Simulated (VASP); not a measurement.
# VGe3: a set of VASP runs, part 3 of 4

Several runs on VGe3, each with its own level, job or cell. Left out of this account: 1 further run (ase bfgs: it ended without a result to show). The start is a cell from a database of measured crystal structures.

VASP 6.6.1, plane waves and PAW; the level of theory is named at each step.

Still holding for the runs below: The magnetic state follows from one typed start and may not be the lowest.

So far, pressure (GPa): step 2 (reference run, PBE) 28.1; step 3 (relaxing cell and atoms (r2SCAN + D4, through ASE), r2SCAN with D4) 0.0442.

The database entry behind the starting cell is an old determination (1944), so it need not match the best structure at ambient conditions.

## Step 4: Density of states (r2SCAN + rVV10)

This step: r2SCAN with rVV10, spin-polarised from a ferromagnetic start; plane waves and PAW (Ge_d, V_sv) (VASP 6.6.1).

A density of states needs more k-points than a total energy; ISMEAR = -5 takes tetrahedra, and LORBIT projects the states on the PAW spheres. The mesh is finer than in the run before. LUSE_VDW switches on a nonlocal correlation term for dispersion.

Contents of INCAR:

```
SYSTEM = VGe3
PREC = Accurate
ENCUT = 410
EDIFF = 1E-06
NELM = 100
ISMEAR = -5
SIGMA = 0.1
LREAL = .FALSE.
ALGO = Normal
METAGGA = R2SCAN
LUSE_VDW = .TRUE.
IVDW_NL = 2
BPARAM = 11.95
CPARAM = 0.0093
LASPH = .TRUE.
NBANDS = 84
ISPIN = 2
MAGMOM = 0 0 0 0 0 0 2 2
LMAXMIX = 4
LORBIT = 11
LWAVE = .FALSE.
LCHARG = .FALSE.
KPAR = 4
NEDOS = 2001
```

Contents of POSCAR:

```
VGe3
1.0
    4.7680000000      0.0000000000      0.0000000000
    0.0000000000      4.7680000000      0.0000000000
    0.0000000000      0.0000000000      4.7680000000
Ge V
6 2
Direct
    0.0000000000      0.5000000000      0.2500000000
    0.0000000000      0.5000000000      0.7500000000
    0.5000000000      0.2500000000      0.0000000000
    0.7500000000      0.0000000000      0.5000000000
    0.5000000000      0.7500000000      0.0000000000
    0.2500000000      0.0000000000      0.5000000000
    0.5000000000      0.5000000000      0.5000000000
    0.0000000000      0.0000000000      0.0000000000
```

Contents of KPOINTS:

```
Automatic mesh
0
Gamma
7 7 7
0 0 0
```

PAW data sets: Ge_d and V_sv (PBE family, release 64).

The run is started by

```sh
mpirun -np 4 vasp_std
```

Log:

```text
[banner, memory and clock lines left out]
running    4 mpi-ranks, on    1 nodes
 distrk:  each k-point on    1 cores,    4 groups
 distr:  one band on    1 cores,    1 groups

 POSCAR found type information on POSCAR GeV
 POSCAR found :  2 types and       8 ions
|                                                                             |
|               ----> ADVICE to this user running VASP <----                  |
|                                                                             |
|     You have switched on vdW-DFT.                                           |
|     This routine was written and supplied by Jiri Klimes. We recommend      |
|     that you carefully read and cite the following publications:            |
|       J. Klimes, D.R. Bowler, A. Michelides                                 |
|          J. Phys.: Cond Matt. 22 022201 (2010)                              |
|       J. Klimes, D.R. Bowler, A. Michelides                                 |
|          Phys. Rev. B. 83, 195131 (2011)                                    |
|     and references therein.                                                 |
|                                                                             |

 [... a notice as in an earlier step ...]

 LDA part: xc-table for (None), standard interpolation
 POSCAR, INCAR and KPOINTS ok, starting setup
 FFT: planning ... GRIDC
 FFT: planning ... GRID_SOFT
 FFT: planning ... GRID
 WAVECAR not read
 entering main loop
       N       E                     dE             d eps       ncg     rms          rms(c)
Total rVV10 correction in eV:      2.6611273   111.8691390
Total rVV10 correction in eV:      2.6611273   111.8691390
Total rVV10 correction in eV:      2.6611273   111.8691390
Total rVV10 correction in eV:      2.6611273   111.8691390
DAV:   1     0.122047833796E+04    0.12205E+04   -0.36386E+04  9072   0.340E+03
DAV:   2     0.122198348933E+03   -0.10983E+04   -0.10206E+04  6840   0.837E+02
DAV:   3    -0.105451685565E+03   -0.22765E+03   -0.21754E+03  6804   0.221E+02
DAV:   4    -0.121652511680E+03   -0.16201E+02   -0.15907E+02  7648   0.660E+01
DAV:   5    -0.122040592056E+03   -0.38808E+00   -0.38740E+00  7396   0.124E+01    0.331E+01
Total rVV10 correction in eV:      2.5897573   111.8691562
Total rVV10 correction in eV:      2.5897573   111.8691562
Total rVV10 correction in eV:      2.5897573   111.8691562
Total rVV10 correction in eV:      2.5897573   111.8691562
DAV:   6    -0.110721270314E+03    0.11319E+02   -0.22656E+01  7196   0.289E+01    0.228E+01
Total rVV10 correction in eV:      2.6149908   111.8691572
Total rVV10 correction in eV:      2.6149908   111.8691572
Total rVV10 correction in eV:      2.6149908   111.8691572
Total rVV10 correction in eV:      2.6149908   111.8691572
DAV:   7    -0.105727090738E+03    0.49942E+01   -0.13804E+01  7136   0.227E+01    0.102E+01
Total rVV10 correction in eV:      2.5961631   111.8691564
Total rVV10 correction in eV:      2.5961631   111.8691564
Total rVV10 correction in eV:      2.5961631   111.8691564
Total rVV10 correction in eV:      2.5961631   111.8691564
DAV:   8    -0.105223845252E+03    0.50325E+00   -0.10187E+00  7176   0.504E+00    0.407E+00
Total rVV10 correction in eV:      2.5879207   111.8691566
Total rVV10 correction in eV:      2.5879207   111.8691566
Total rVV10 correction in eV:      2.5879207   111.8691566
Total rVV10 correction in eV:      2.5879207   111.8691566
DAV:   9    -0.105303508483E+03   -0.79663E-01   -0.13406E-01  7360   0.149E+00    0.193E+00
Total rVV10 correction in eV:      2.5828224   111.8691565
Total rVV10 correction in eV:      2.5828224   111.8691565
Total rVV10 correction in eV:      2.5828224   111.8691565
Total rVV10 correction in eV:      2.5828224   111.8691565
DAV:  10    -0.105321208679E+03   -0.17700E-01   -0.29320E-02  7392   0.694E-01    0.657E-01
Total rVV10 correction in eV:      2.5834727   111.8691565
Total rVV10 correction in eV:      2.5834727   111.8691565
Total rVV10 correction in eV:      2.5834727   111.8691565
Total rVV10 correction in eV:      2.5834727   111.8691565
DAV:  11    -0.105319343646E+03    0.18650E-02   -0.12904E-02  7152   0.544E-01    0.274E-01
Total rVV10 correction in eV:      2.5834824   111.8691565
Total rVV10 correction in eV:      2.5834824   111.8691565
Total rVV10 correction in eV:      2.5834824   111.8691565
Total rVV10 correction in eV:      2.5834824   111.8691565
DAV:  12    -0.105319150566E+03    0.19308E-03   -0.13010E-03  7520   0.144E-01    0.114E-01
Total rVV10 correction in eV:      2.5837071   111.8691565
Total rVV10 correction in eV:      2.5837071   111.8691565
Total rVV10 correction in eV:      2.5837071   111.8691565
Total rVV10 correction in eV:      2.5837071   111.8691565
DAV:  13    -0.105318753806E+03    0.39676E-03   -0.15019E-04  7368   0.477E-02    0.689E-02
Total rVV10 correction in eV:      2.5837336   111.8691565
Total rVV10 correction in eV:      2.5837336   111.8691565
Total rVV10 correction in eV:      2.5837336   111.8691565
Total rVV10 correction in eV:      2.5837336   111.8691565
DAV:  14    -0.105318860085E+03   -0.10628E-03   -0.38725E-05  6572   0.272E-02    0.257E-02
Total rVV10 correction in eV:      2.5837474   111.8691565
Total rVV10 correction in eV:      2.5837474   111.8691565
Total rVV10 correction in eV:      2.5837474   111.8691565
Total rVV10 correction in eV:      2.5837474   111.8691565
DAV:  15    -0.105318990155E+03   -0.13007E-03   -0.10136E-05  6256   0.148E-02    0.932E-03
Total rVV10 correction in eV:      2.5837575   111.8691565
Total rVV10 correction in eV:      2.5837575   111.8691565
Total rVV10 correction in eV:      2.5837575   111.8691565
Total rVV10 correction in eV:      2.5837575   111.8691565
DAV:  16    -0.105319007432E+03   -0.17277E-04   -0.13575E-06  4896   0.449E-03    0.409E-03
Total rVV10 correction in eV:      2.5837579   111.8691565
Total rVV10 correction in eV:      2.5837579   111.8691565
Total rVV10 correction in eV:      2.5837579   111.8691565
Total rVV10 correction in eV:      2.5837579   111.8691565
DAV:  17    -0.105319037443E+03   -0.30011E-04   -0.37959E-07  3816   0.381E-03    0.246E-03
Total rVV10 correction in eV:      2.5837580   111.8691565
Total rVV10 correction in eV:      2.5837580   111.8691565
Total rVV10 correction in eV:      2.5837580   111.8691565
Total rVV10 correction in eV:      2.5837580   111.8691565
DAV:  18    -0.105319032729E+03    0.47139E-05   -0.10765E-07  3700   0.193E-03    0.137E-03
Total rVV10 correction in eV:      2.5837586   111.8691565
Total rVV10 correction in eV:      2.5837586   111.8691565
Total rVV10 correction in eV:      2.5837586   111.8691565
Total rVV10 correction in eV:      2.5837586   111.8691565
DAV:  19    -0.105319025954E+03    0.67752E-05   -0.31409E-08  3668   0.940E-04    0.345E-04
Total rVV10 correction in eV:      2.5837586   111.8691565
Total rVV10 correction in eV:      2.5837586   111.8691565
Total rVV10 correction in eV:      2.5837586   111.8691565
Total rVV10 correction in eV:      2.5837586   111.8691565
DAV:  20    -0.105319023728E+03    0.22261E-05   -0.53383E-09  3644   0.487E-04    0.105E-04
Total rVV10 correction in eV:      2.5837588   111.8691565
Total rVV10 correction in eV:      2.5837588   111.8691565
Total rVV10 correction in eV:      2.5837588   111.8691565
Total rVV10 correction in eV:      2.5837588   111.8691565
DAV:  21    -0.105319023479E+03    0.24866E-06   -0.16317E-09  3628   0.231E-04
Total rVV10 correction in eV:      2.5837587   111.8691565
Total rVV10 correction in eV:      2.5837587   111.8691565
Total rVV10 correction in eV:      2.5837587   111.8691565
Total rVV10 correction in eV:      2.5837587   111.8691565
Total rVV10 correction in eV:      2.5837588   111.8691565
Total rVV10 correction in eV:      2.5837588   111.8691565
Total rVV10 correction in eV:      2.5837588   111.8691565
Total rVV10 correction in eV:      2.5837588   111.8691565
   1 F= -.10531902E+03 E0= -.10531902E+03  d E =0.000000E+00  mag=     2.8745
|                                                                             |
|           W    W    AA    RRRRR   N    N  II  N    N   GGGG   !!!           |
|           W    W   A  A   R    R  NN   N  II  NN   N  G    G  !!!           |
|           W    W  A    A  R    R  N N  N  II  N N  N  G       !!!           |
|           W WW W  AAAAAA  RRRRR   N  N N  II  N  N N  G  GGG   !            |
|           WW  WW  A    A  R   R   N   NN  II  N   NN  G    G                |
|           W    W  A    A  R    R  N    N  II  N    N   GGGG   !!!           |
|                                                                             |
|     Tetrahedron method does not include variations of the Fermi             |
|     occupations, so forces and stress will be inaccurate. We suggest        |
|     using a different smearing scheme ISMEAR = 1 or 2 for metals in         |
|     relaxations.                                                            |
|                                                                             |
```

Wall time 10 min (4 MPI ranks of AMD EPYC 7R43, shared host); peak memory 1.8 GiB.

From OUTCAR (step 4):

```text
 Found     20 irreducible k-points:

   k-points           NKPTS =     20   k-points in BZ     NKDIM =     20   number of bands    NBANDS=     84

   NELECT =     110.0000    total number of electrons

 E-fermi :  10.7829

 spin component 1
 k-point     1 :       0.0000    0.0000    0.0000
  band No.  band energies     occupation
    ...
     53       8.1668      1.00000
     54       9.3259      1.00000
     55       9.3259      1.00000
     56       9.3259      1.00000
     57      11.2904      0.52177
     58      11.2904     -0.10670
     59      11.2904     -0.04592
     60      12.2630      0.00000
     61      12.2630      0.00000
     62      12.3167      0.00000
    ...

 k-point     2 :       0.1429    0.0000    0.0000
  band No.  band energies     occupation
    ...
     53       9.1942      1.00000
     54       9.2164      1.00000
     55       9.4031      1.00000
     56       9.4031      1.00000
     57      10.1865      1.00659
     58      11.1154      0.11124
     59      11.1154     -0.02311
     60      12.2026      0.00000
     61      12.2414      0.00000
     62      12.4127      0.00000
    ...

 k-point     3 :       0.2857    0.0000    0.0000
  band No.  band energies     occupation
    ...
     53       9.5427      1.00000
     54       9.5427      1.00000
     55      10.1832      1.00000
     56      10.1832      1.00000
     57      10.7578      0.72097
     58      10.7578      0.41714
     59      10.8297      0.03871
     60      12.1704      0.00000
     61      12.2193      0.00000
     62      12.9415      0.00000
    ...

 k-point     4 :       0.4286    0.0000    0.0000
  band No.  band energies     occupation
    ...
     52       8.3296      1.00000
     53       9.8472      1.00000
     54       9.8472      1.00000
     55      10.2286      1.00000
     56      10.2286      1.00000
     57      11.4642     -0.05510
     58      11.4642     -0.01684
     59      11.7502      0.00000
     60      12.0414      0.00000
     61      12.9165      0.00000
    ...

  Total       15.8473245     15.8473245     15.8473245      0.0000000      0.0000000     -0.0000000
  in kB      234.2382387    234.2382387    234.2382387      0.0000000      0.0000000     -0.0000000
  external PRESSURE =     234.2382387 kB  Pullay stress =       0.0000000 kB

 POSITION                                       TOTAL-FORCE (eV/Angst)
 -----------------------------------------------------------------------------------
      0.00000      2.38400      1.19200        -0.000000      0.000000      0.000000
      0.00000      2.38400      3.57600         0.000000     -0.000000     -0.000000
      2.38400      1.19200      0.00000        -0.000000      0.000000     -0.000000
      3.57600      0.00000      2.38400         0.000000      0.000000      0.000000
      2.38400      3.57600      0.00000        -0.000000     -0.000000      0.000000
      1.19200      0.00000      2.38400        -0.000000     -0.000000     -0.000000
      2.38400      2.38400      2.38400         0.000000      0.000000      0.000000
      0.00000      0.00000      0.00000         0.000000      0.000000      0.000000
 -----------------------------------------------------------------------------------
    total drift:                                0.000000     -0.000000      0.000000

  FREE ENERGIE OF THE ION-ELECTRON SYSTEM (eV)
  ---------------------------------------------------
  free  energy   TOTEN  =      -105.3190234790 eV

  energy  without entropy=     -105.3190234790  energy(sigma->0) =     -105.31902348

 total charge
# of ion       s       p       d       tot
------------------------------------------
    1        1.154   1.279  10.120  12.553
    2        1.154   1.279  10.120  12.553
    3        1.154   1.279  10.120  12.553
    4        1.154   1.279  10.120  12.553
    5        1.154   1.279  10.120  12.553
    6        1.154   1.279  10.120  12.553
    7        2.228   6.200   3.224  11.652
    8        2.228   6.200   3.224  11.652
--------------------------------------------------
tot         11.379  20.073  67.170  98.622

 magnetization (x)
# of ion       s       p       d       tot
------------------------------------------
    1       -0.021  -0.021   0.006  -0.036
    2       -0.021  -0.021   0.006  -0.036
    3       -0.021  -0.021   0.006  -0.036
    4       -0.021  -0.021   0.006  -0.036
    5       -0.021  -0.021   0.006  -0.036
    6       -0.021  -0.021   0.006  -0.036
    7        0.024   0.031   1.337   1.392
    8        0.024   0.031   1.337   1.392
--------------------------------------------------
tot         -0.076  -0.061   2.707   2.571

[... 7 parts as in an earlier step ...]

[... 10 further parts left out ...]
```

At this level the cell is under a pressure of 23.4 GPa, so at these settings it is away from equilibrium. With tetrahedra the forces and stress of a metal are not exact derivatives of the energy.

Numbers from this step:

```
SCF cycles                                        : 21
bands                                             : 84
irreducible k-points                              : 20
free energy (TOTEN)                               : -105.3190 eV
Fermi energy                                      : 10.78 eV
pressure                                          : 23.42 GPa
moment of the cell, from the last line of the log : 2.874 μB
DOS at the Fermi level                            : 4.532 states/eV/cell
```

Spin moment in the PAW sphere by atom:

```
atom  spin moment in the PAW sphere (μB)
 Ge1                               -0.04
 Ge2                               -0.04
 Ge3                               -0.04
 Ge4                               -0.04
 Ge5                               -0.04
 Ge6                               -0.04
  V7                                1.39
  V8                                1.39
```

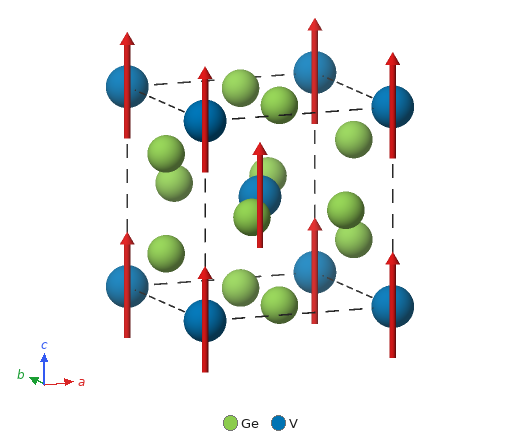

Spin moment in the PAW sphere as arrows, the longest 1.39 μB. Up and down stand for the sign. Arrows give size and sign along the axis of quantisation, drawn up and down the page. Some periodic images of atoms are drawn too.

The density of states has structure finer than the step of the table below, so its rows give means over 1 eV, whole bins alone (the curve runs from -12.0 to 3.31 eV). Peaks (eV: height): total up -1.2: 6.99, -1.0: 9.35, 1.3: 5.35, 2.9: 4.19; total down 0.3: 4.65, 0.9: 4.63, 2.0: 4.94, 2.1: 5.12; V d up -1.2: 4.28, -1.0: 6.46, 1.3: 2.66, 2.1: 2.04; V d down 0.3: 2.16, 0.9: 2.80, 2.0: 2.70, 2.1: 3.67; Ge p up -4.3: 1.19, -3.3: 0.938, 1.3: 0.952, 2.9: 1.33.

States under -12.0 eV and over 3.3 eV are left out. Density of states against energy, zero at the Fermi level; means over each step; 7 of 9 lines; values in states/eV/cell:

```
energy (eV)  total up  total down  V d up  V d down  Ge p up  Ge p down  Ge s up
        -11     0.942       0.935  0.0286    0.0238    0.125      0.127    0.443
        -10     0.583       0.572  0.0212    0.0164   0.0968     0.0970    0.251
         -9     0.768       0.741  0.0308    0.0223    0.150      0.149    0.292
         -8      1.07        1.05  0.0475    0.0320    0.202      0.205    0.401
         -7     0.543       0.546  0.0317    0.0219    0.114      0.110    0.167
         -6      1.41        1.24   0.115    0.0657    0.503      0.474    0.142
         -5      1.18        1.14   0.137    0.0781    0.385      0.395    0.129
         -4      1.77        1.35   0.330     0.139    0.583      0.495    0.110
         -3      1.96        1.78   0.582     0.294    0.573      0.633   0.0602
         -2      1.60        1.81   0.676     0.507    0.331      0.509   0.0768
         -1      4.00       0.951    2.39     0.275    0.469      0.243    0.123
          0     0.970        2.71   0.380      1.07    0.173      0.566    0.129
          1      2.43        2.41    1.33      1.29    0.320      0.358    0.311
          2      2.40        2.54    1.23      1.52    0.396      0.301    0.164
```

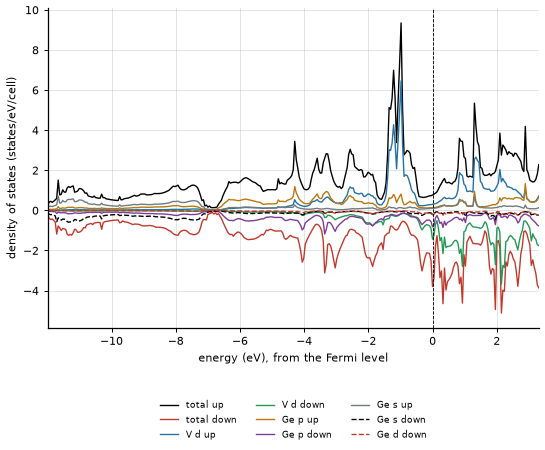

Density of states against energy. Down spins are drawn negative.

Of the states within 0.3 eV of the Fermi level, the largest shares in the PAW spheres are V d 38 %, Ge p 21 % and Ge s 7 %. The rest lies in smaller channels or between the spheres.

(Part 3 of 4 ends here.)

[Lines on the potential files, build, host, timing and source positions are cut from VASP's logs without a mark.]

[Logs are printed without paths, hosts, clocks, repeated set-up lines and the standing remarks that a program may print on its own settings, such as how far it seeks lower states.]

[Hosts, paths, dates, database ids (printed as entryN), source tags and the programs' standing remarks are cut or masked in the printed files.]

[A measured line is paired with the nearest computed mode of its activity, which favours agreement.]

[In band tables of VASP the shares of atoms and orbitals are scaled to a sum of 1 inside the atoms' spheres.]
